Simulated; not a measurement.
# Bands by layer and vacuum level of monolayer MgCl2, part 2 of 4

How far below the vacuum do the levels of monolayer MgCl2 lie, and where along the normal do they sit?

DFT, PBEsol, plane-wave PAW, default files, scalar-relativistic.

So far, gap on the k-mesh (eV): step 2 (relaxation) 5.27.

### Step 3. Layer-resolved bands, DOS and potential

The main run: bands along the zone's path, the projected DOS and the planar potential.

Input file input.yaml:

```yaml
crystal:
  lattice:
    - [3.933483, 0.0, 0.0]
    - [0.0, 3.933483, 0.0]
    - [0.0, 0.0, 17.6619429046]
  atoms:
    - { symbol: Cl, position: [0.0, 0.5, 0.5738909483] }
    - { symbol: Mg, position: [0.5, 0.5, 0.5] }
    - { symbol: Cl, position: [0.5, 0.0, 0.4261090517] }
kpoints:
  mp_grid: { grid: [8, 8, 1] }
scf:
  occupations: { method: fermi_dirac, width: 0.02 }
  n_extra_bands: 8
hamiltonian:
  xc: pbesol
  pseudopotentials: { kind: paw }
output:
  forces: true
  write_potential: true
  volumetric_format: []
  dos:
    projected: true
    de: 0.05
    e_range: [-30, 12]
    method: { smearing: { sigma: 0.12, scheme: gaussian } }
  eigenstates:
    kpoints:
      - [0.5, 0.5, 0.0]
      - [0.475, 0.475, 0.0]
      - [0.45, 0.45, 0.0]
      - [0.425, 0.425, 0.0]
      - [0.4, 0.4, 0.0]
      - [0.375, 0.375, 0.0]
      # [... 40 more points ...]
      - [0.5, 0.42857143, 0.0]
      - [0.5, 0.46428571, 0.0]
    e_range: [-8.0, 6.0]
    unfold:
      supercell_matrix: [[1, 0, 0], [0, 1, 0], [0, 0, 1]]
      layers:
        axis: 3
        edges: [0.199633, 0.444581, 0.466029, 0.533971, 0.555418, 0.800367]
```

The run is started by

```sh
dft run input.yaml --threads 4 --pin off --max-ram 11264MiB --backend cpu --events-out ev --progress --plain --runs-dir out
```

Numbers of over 12 decimals in the logs are rounded to 6 here.

The program printed:

```text
[...]
Crystal: 3 atoms, lattice volume = 273.271 Å³
Basis set: ecut = 420 eV, 5379 PW (Γ), exchange–correlation on 54×54×240 points (8 copies of the dense FFT grid, shifted against one another)
Bands: 20, of which v1, the nominal top of the filled ones, is band 12 counted from 1 (11 counted from 0)
Symmetry: 8 space group operations
[...]
k-points: 15 of 64
[...]
SCF iter   1: F=—  HF=-4038.876510 eV  |F-HF|=—  |Δ(HF+E_count)|=         —  Δρ=1.49e-3  dr2=8.62e-3  ethr=1.77e-3  ⟨swp⟩=8.3  Hψ=1959  notcnv=0
[...]
SCF iter   6: F=-4038.876559 eV  HF=-4038.876559 eV  |F-HF|=2.36e-8  |Δ(HF+E_count)|=   3.76e-7  Δρ=2.49e-6  dr2=1.26e-8  ethr=4.17e-10  ⟨swp⟩=16.9  Hψ=2460  notcnv=0
SCF 1 converged in 6 iterations: F = -4038.876559 eV  dr2 = 1.26e-8
[...]
NSCF: frozen V_eff on 48 k-points
[...]
SCF converged after 6 iterations
Free energy (F): -4038.876559 eV
[...]
Internal energy: -4038.876559 eV  (E = F + TS)
E sigma→0 (E₀):  -4038.876559 eV
Fermi energy:    -2.906459 eV
[...]
--- Forces (eV/Å), atoms counted from 1 ---
  atom   1  Cl     0.00000000     0.00000000     0.01681028
  atom   2  Mg    -0.00000000     0.00000000     0.00000000
  atom   3  Cl    -0.00000000     0.00000000    -0.01681028
  max |Σ_I F_I| component: 2.52e-29 eV/Å
--- Band table (eV; the first three rows and the last of 15) ---
  k-point 0: bands = [... 8 lower, -6.8582, -6.1937, -5.6373, -5.6373, -0.2859, 0.8651, 2.3206, 2.3296, ... 4 higher]
  k-point 1: bands = [... 8 lower, -6.8364, -6.1916, -5.7404, -5.6258, 0.0046, 1.1046, 2.4395, 2.4758, ... 4 higher]
  k-point 2: bands = [... 8 lower, -6.7826, -6.3057, -5.8702, -5.5985, 0.6116, 1.7148, 2.7624, 2.8926, ... 4 higher]
  k-point 14: bands = [... 8 lower, -6.8608, -6.4678, -6.4678, -5.9845, 1.4815, 1.4815, 2.8819, 4.0698, ... 4 higher]
```

The job ended after 6.4 s (4 threads of Arm Neoverse V2, shared host; peak memory 0.52 GiB).

In the SCF lines HF is the Harris–Foulkes energy and dr2 the Hartree energy of the density residual, in eV; the loop may stop once dr2 is under the threshold and the program's other checks hold. Hψ counts applications of the Hamiltonian.

Numbers from this step:

```yaml
free_energy: -4038.8766 eV
fermi_energy: -2.906 eV
zero_of_energy: valence-band maximum
share_of_occupied_states_in_no_projected_shell: 0.0085 of the occupied states in the window
```

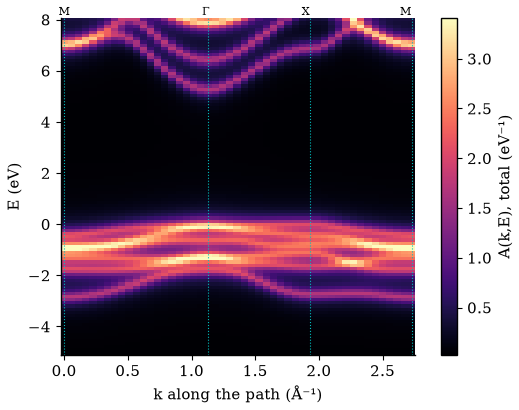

A(k,E), total over k along the path and E. Zero: valence-band maximum.

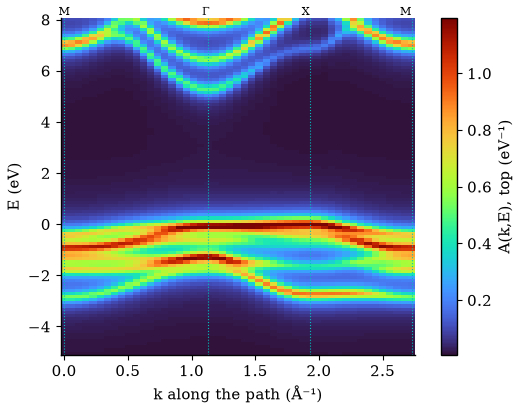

A(k,E), top over k along the path and E. Zero: valence-band maximum.

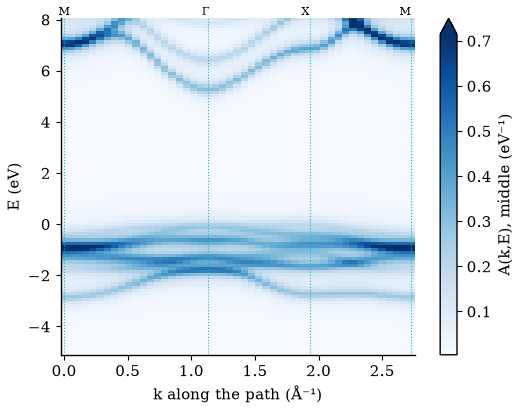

A(k,E), middle over k along the path and E. Zero: valence-band maximum.

Peaks of A(k,E) at the labelled points: for each region the eleven nearest the zero at most, each over 6 % of that point's highest, and the highest may be left out; weight and spread sum the levels within three half widths or 0.3 eV, so near peaks share levels. Peaks of the spectral function, the first 40 of 54 rows:

| point | weight on | E (eV) | A (1/eV) | weight near the peak | rms spread of levels (eV) |
| --- | --- | --- | --- | --- | --- |
| M | total | -2.87 | 1.712 | 1 | 0 |
| M | total | -1.75 | 2.097 | 2 | 0.234 |
| M | total | -1.27 | 2.631 | 4 | 0.355 |
| M | total | -0.91 | 3.843 | 4 | 0.311 |
| M | total | -0.45 | 2.208 | 3 | 0.228 |
| M | total | 7.03 | 3.215 | 2 | 0 |
| M | top | -2.87 | 0.539 | 0.313 | 0 |
| M | top | -1.75 | 0.756 | 0.711 | 0.234 |
| M | top | -1.29 | 0.851 | 1.26 | 0.363 |
| M | top | -0.91 | 1.111 | 1.278 | 0.332 |
| M | top | -0.45 | 0.802 | 0.942 | 0.238 |
| M | top | 7.03 | 0.905 | 0.564 | 0 |
| M | middle | -2.87 | 0.273 | 0.161 | 0 |
| M | middle | -0.91 | 0.909 | 0.716 | 0.209 |
| M | middle | 7.03 | 0.724 | 0.447 | 0 |
| Γ | total | -1.77 | 2.166 | 3 | 0.229 |
| Γ | total | -1.31 | 3.63 | 3 | 0.229 |
| Γ | total | -0.63 | 2.272 | 3 | 0.262 |
| Γ | total | -0.09 | 3.476 | 3 | 0.262 |
| Γ | total | 5.27 | 1.667 | 1 | 0 |
| Γ | total | 6.43 | 1.701 | 1 | 0 |
| Γ | total | 7.89 | 3.219 | 2 | 0.004 |
| Γ | top | -1.75 | 0.631 | 0.962 | 0.219 |
| Γ | top | -1.31 | 1.231 | 0.962 | 0.219 |
| Γ | top | -0.63 | 0.691 | 1.037 | 0.247 |
| Γ | top | -0.09 | 1.29 | 1.037 | 0.247 |
| Γ | top | 5.27 | 0.498 | 0.297 | 0 |
| Γ | top | 6.43 | 0.582 | 0.345 | 0 |
| Γ | top | 7.89 | 0.936 | 0.581 | 0.004 |
| Γ | middle | -1.77 | 0.55 | 0.529 | 0.24 |
| Γ | middle | -1.31 | 0.465 | 0.529 | 0.24 |
| Γ | middle | -0.63 | 0.434 | 0.366 | 0.269 |
| Γ | middle | -0.09 | 0.277 | 0.366 | 0.269 |
| Γ | middle | 5.27 | 0.307 | 0.188 | 0 |
| Γ | middle | 6.43 | 0.211 | 0.125 | 0 |
| Γ | middle | 7.87 | 0.12 | 0.071 | 0.004 |
| X | total | -2.75 | 1.705 | 1 | 0 |
| X | total | -1.65 | 2.009 | 2 | 0.253 |
| X | total | -1.13 | 2.405 | 3 | 0.351 |
| X | total | -0.79 | 2.564 | 3 | 0.287 |

The DOS has structure finer than the step of the table below, so its rows give means over 2 eV, whole bins alone (the curve runs from -14.8 to 9.83 eV). Peaks (eV: height): total -12.6: 11.2, -1.4: 7.85, -0.8: 8.42, -0.1: 6.46; Cl 3p -2.7: 2.97, -1.4: 7.67, -0.8: 8.31, -0.1: 6.43; Cl 3s -12.6: 11.1; Mg 3s -2.7: 0.591, 6.5: 0.704, 7.0: 1.02, 8.4: 0.740; Mg 3p* 7.4: 2.20, 8.0: 4.37, 8.4: 4.82, 9.7: 5.86.

* holds the states left over by the projection beside any projected weight of its own. The DOS by E, zero at the valence-band maximum; means over each step; values in states/eV/cell:

| E (eV) | total | Cl 3p | Cl 3s | Mg 3s | Mg 3p* |
| --- | --- | --- | --- | --- | --- |
| -12 | 1.94 | 0.00525 | 1.85 | 0.0782 | 1.2e-4 |
| -10 | 0 | 0 | 0 | 0 | 0 |
| -8 | 0 | 0 | 0 | 0 | 0 |
| -6 | 0 | 0 | 0 | 0 | 0 |
| -4 | 0.00391 | 0.00310 | 1.6e-5 | 7.7e-4 | 2.5e-5 |
| -2 | 3.05 | 2.82 | 0.0255 | 0.151 | 0.0467 |
| 0 | 2.95 | 2.92 | 0.00266 | 0.00211 | 0.0214 |
| 2 | 0 | 0 | 0 | 0 | 0 |
| 4 | 6.0e-5 | 0 | 0 | 4.2e-5 | 0 |
| 6 | 0.625 | 0.0615 | 0.0405 | 0.307 | 0.216 |
| 8 | 2.98 | 0.111 | 0.0211 | 0.354 | 2.49 |

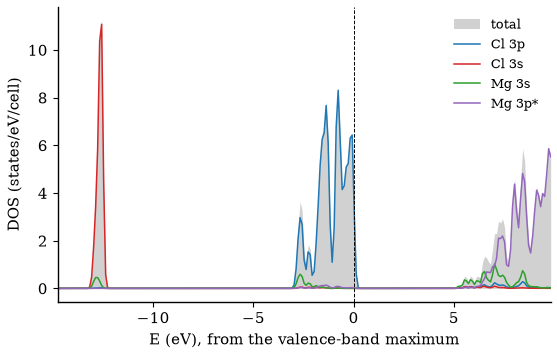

DOS, plotted against E.

This run's widths, added to any smearing of the DOS itself: Gaussian 0.1 eV, Lorentzian 0.1 eV plus 0.08 an eV of depth. Table of intensity by binding energy, zero at the valence-band maximum; values in % of the maximum within 13 eV:

| binding energy (eV) | 21.2 eV | 100 eV | 1486.7 eV | 5414.7 eV | 5950 eV |
| --- | --- | --- | --- | --- | --- |
| 0 | 63.7 | 63.6 | 41.5 | 9.95 | 8.93 |
| 2 | 27.3 | 28.0 | 19.9 | 6.29 | 5.85 |
| 4 | 1.15 | 1.34 | 1.26 | 0.684 | 0.665 |
| 6 | 0.288 | 0.570 | 0.938 | 0.794 | 0.789 |
| 8 | 0.134 | 0.700 | 1.59 | 1.52 | 1.52 |
| 10 | 0.0777 | 1.77 | 4.53 | 4.49 | 4.49 |
| 12 | - | 17.2 | 45.6 | 45.6 | 45.6 |
| 14 | - | 6.18 | 16.3 | 16.3 | 16.3 |

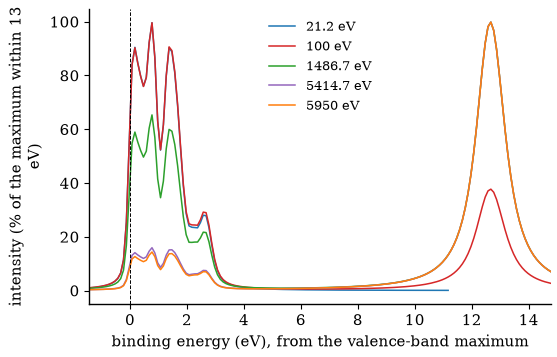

Intensity, plotted against binding energy.

Maxima picked by a test of local sharpness, so broad peaks and shoulders can be missing; peaks within 0.45 eV of a curve's cut are left out. Valence peaks, by row:

| photon energy (eV) | binding energy (eV) | height (% of the maximum within 13 eV) | main shell | its share (%) |
| --- | --- | --- | --- | --- |
| 21.2 | 2.596 | 28.49 | Cl 3p | 99.24 |
| 21.2 | 1.396 | 91.23 | Cl 3p | 99.96 |
| 21.2 | 0.7457 | 100 | Cl 3p | 99.99 |
| 21.2 | 0.1457 | 91.41 | Cl 3p | 99.99 |
| 100 | 12.65 | 37.77 | Cl 3s | 99 |
| 100 | 2.596 | 29.66 | Cl 3p | 94.97 |
| 100 | 1.396 | 91.57 | Cl 3p | 99.22 |
| 100 | 0.7457 | 100 | Cl 3p | 99.61 |
| 100 | 0.1457 | 91.24 | Cl 3p | 99.81 |
| 1487 | 12.65 | 100 | Cl 3s | 99.31 |
| 1487 | 2.596 | 22.07 | Cl 3p | 82.9 |
| 1487 | 1.396 | 60.61 | Cl 3p | 97.39 |
| 1487 | 0.7457 | 65.55 | Cl 3p | 98.73 |
| 1487 | 0.1457 | 59.54 | Cl 3p | 99.37 |
| 5415 | 12.65 | 100 | Cl 3s | 99.52 |
| 5415 | 2.596 | 7.599 | Cl 3p | 56.37 |
| 5415 | 1.396 | 15.32 | Cl 3p | 90.19 |
| 5415 | 0.7457 | 15.95 | Cl 3p | 94.99 |
| 5415 | 0.1457 | 14.21 | Cl 3p | 97.44 |
| 5950 | 12.65 | 100 | Cl 3s | 99.53 |
| 5950 | 2.596 | 7.12 | Cl 3p | 53.84 |
| 5950 | 1.446 | 13.87 | Cl 3p | 88.15 |
| 5950 | 0.7457 | 14.35 | Cl 3p | 94.45 |
| 5950 | 0.1457 | 12.76 | Cl 3p | 97.15 |

From the valence-band maximum. Planar mean, electrostatic potential against z:

| z (Å) | planar mean, electrostatic potential (eV) |
| --- | --- |
| 0 | 8.05 |
| 1 | 8.05 |
| 2 | 8.05 |
| 3 | 8.05 |
| 4 | 8.05 |
| 5 | 8.04 |
| 6 | 7.87 |
| 7 | 3.11 |
| 8 | -0.0836 |
| 9 | -1.82 |
| 10 | -1.08 |
| 11 | 6.33 |
| 12 | 7.99 |
| 13 | 8.04 |
| 14 | 8.05 |
| 15 | 8.05 |
| 16 | 8.05 |
| 17 | 8.05 |

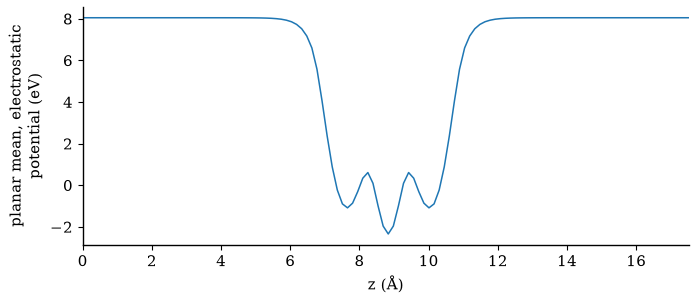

Planar mean, electrostatic potential, plotted against z.

The intensity has structure finer than the step of the table below, so its rows give means over 2 eV, whole bins alone (the curve runs from -14.8 to 1.43 eV). Peaks (eV: height): Cl K-beta -0.8: 99.9; Cl K-beta, E along x -0.6: 87.2; Cl K-beta, E along y -0.6: 87.2; Cl K-beta, E along z -0.8: 127; Cl L2,3 -12.7: 99.9.

Shapes are the site's partial DOS without matrix elements, which overweights lines from ligand s bands. Intensity against emission energy less the core level's binding energy, zero at the valence-band maximum; means over each step; values in % of the unpolarised maximum:

| emission energy less the core level's binding energy (eV) | Cl K-beta | Cl K-beta, E along x | Cl K-beta, E along y | Cl K-beta, E along z | Cl L2,3 | Mg L2,3 |
| --- | --- | --- | --- | --- | --- | --- |
| -12 | 0.360 | 0.316 | 0.316 | 0.448 | 60.0 | 20.1 |
| -10 | 0.465 | 0.467 | 0.467 | 0.461 | 6.53 | 2.04 |
| -8 | 0.784 | 0.806 | 0.806 | 0.740 | 1.90 | 0.754 |
| -6 | 1.70 | 1.79 | 1.79 | 1.53 | 0.914 | 0.710 |
| -4 | 8.36 | 9.63 | 9.63 | 5.83 | 0.667 | 11.3 |
| -2 | 61.6 | 62.2 | 62.2 | 60.5 | 1.62 | 56.2 |
| 0 | 62.9 | 60.8 | 60.8 | 67.2 | 0.444 | 2.27 |

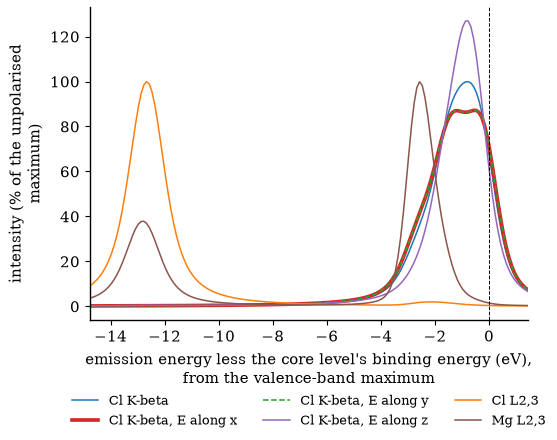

Intensity against emission energy less the core level's binding energy.

The broadened DOS, unweighted empty DOS has structure finer than the step of the table below, so its rows give means over 1 eV, whole bins alone (the curve runs from -0.971 to 9.23 eV). Peaks (eV: height): 8.4: 4.19.

The broadened DOS, unweighted empty DOS by E, zero at the valence-band maximum; means over each step:

| E (eV) | broadened DOS, unweighted empty DOS (states/eV/cell) |
| --- | --- |
| 4 | 1.8e-5 |
| 5 | 0.0833 |
| 6 | 0.536 |
| 7 | 1.86 |
| 8 | 3.20 |

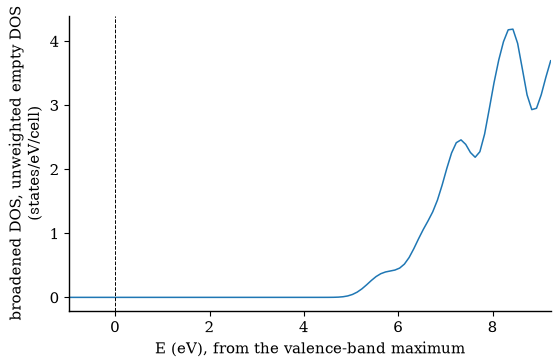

Broadened DOS, unweighted empty DOS, plotted against E.

The spectra weight each projected shell by its atomic cross section (Dirac–Hartree–Slater) and angular factor, for linear light with the analyser at 0° from the polarisation. Broadening, on top of any smearing of the DOS itself: a Gaussian of 0.1 eV and a Lorentzian of 0.1 eV plus 0.08 times the binding energy (full widths), Fermi edge at 300 K. Each atom is damped by exp[−depth/(λ cos θ)], θ = 75° from the normal, λ from the universal curve. Curves are cut 10 eV under the photon energy, above any shell that the free atom's threshold puts out of reach, or at the lower edge of the window: 11.2 eV at 21.2 eV, 14.8 eV at 100 eV, 14.8 eV at 1486.7 eV, 14.8 eV at 5414.7 eV and 14.8 eV at 5950 eV. A star in tables and legends marks shells that hold the states left over by the projection (0.9 % of the filled ones), a stand-in for orbitals that the files don't project on. Dipole terms alone, which is rough above 3 keV; no background, satellites or final-state effects.

Share of each shell in the spectrum's area (%), by photon energy:

| shell | 21.2 eV | 100 eV | 1486.7 eV | 5414.7 eV | 5950 eV |
| --- | --- | --- | --- | --- | --- |
| Cl 3s | 0.0 | 26.7 | 59.3 | 85.5 | 86.7 |
| Cl 3p | 99.9 | 72.8 | 39.6 | 13.3 | 12.1 |

Cross sections used, in Mb an electron:

| shell | 21.2 eV | 100 eV | 1486.7 eV | 5414.7 eV | 5950 eV |
| --- | --- | --- | --- | --- | --- |
| Cl 3s | - | 0.13 | 0.0012 | 5.8e-5 | 4.5e-5 |
| Cl 3p | 2.7 | 0.15 | 3.8e-4 | 5.6e-6 | 4.0e-6 |

Regions along c: top from 9.8 to 14.1 Å, middle from 8.2 to 9.4 Å.

States with weight above 0.08 nearest the zero at M of the zone, within the window kept, -2.9 to 8.0 eV (levels that the program groups as degenerate share a row):

| E (eV) | weight, total | weight, top | weight, middle |
| --- | --- | --- | --- |
| -2.86 | 1.00 | 0.31 | 0.16 |
| -1.77 | 1.00 | 0.38 | 0.07 |
| -1.30 | 1.00 | 0.34 | 0.14 |
| -0.91 | 2.00 | 0.55 | 0.53 |
| -0.42 | 1.00 | 0.39 | 0.05 |
| 7.04 | 2.00 | 0.56 | 0.45 |

States with weight above 0.08 nearest the zero at Γ of the zone, within the window kept, -2.9 to 8.0 eV (levels that the program groups as degenerate share a row):

| E (eV) | weight, total | weight, top | weight, middle |
| --- | --- | --- | --- |
| -1.78 | 1.00 | 0.27 | 0.30 |
| -1.30 | 2.00 | 0.69 | 0.22 |
| -0.63 | 1.00 | 0.28 | 0.23 |
| -0.08 | 2.00 | 0.76 | 0.14 |
| 5.28 | 1.00 | 0.30 | 0.19 |
| 6.43 | 1.00 | 0.34 | 0.12 |
| 7.88 | 1.00 | 0.36 | 0.05 |
| 7.89 | 1.00 | 0.22 | 0.03 |

States with weight above 0.08 nearest the zero at X of the zone, within the window kept, -2.9 to 8.0 eV (levels that the program groups as degenerate share a row):

| E (eV) | weight, total | weight, top | weight, middle |
| --- | --- | --- | --- |
| -2.74 | 1.00 | 0.57 | 0.17 |
| -1.65 | 1.00 | 0.23 | 0.22 |
| -1.14 | 1.00 | 0.00 | 0.10 |
| -0.79 | 1.00 | 0.12 | 0.21 |
| -0.44 | 1.00 | 0.32 | 0.14 |
| 0.00 | 1.00 | 0.74 | 0.08 |
| 6.87 | 1.00 | 0.10 | 0.24 |

The largest force component on a free atom is 0.017 eV/Å, so the atoms are at rest for these settings too.

(Part 2 of 4 ends here.)

[Logs are printed without paths, hosts, clocks, repeated set-up lines and the standing remarks that a program may print on its own settings, such as how far it seeks lower states.]

[Hosts, paths, dates, database ids (printed as entryN), source tags and the programs' standing remarks are cut or masked in the printed files.]

[Maps of the electrostatic potential energy from the program leave out the sawtooth potential of an applied field or a dipole correction, so their vacuum need not be flat; work functions include it.]
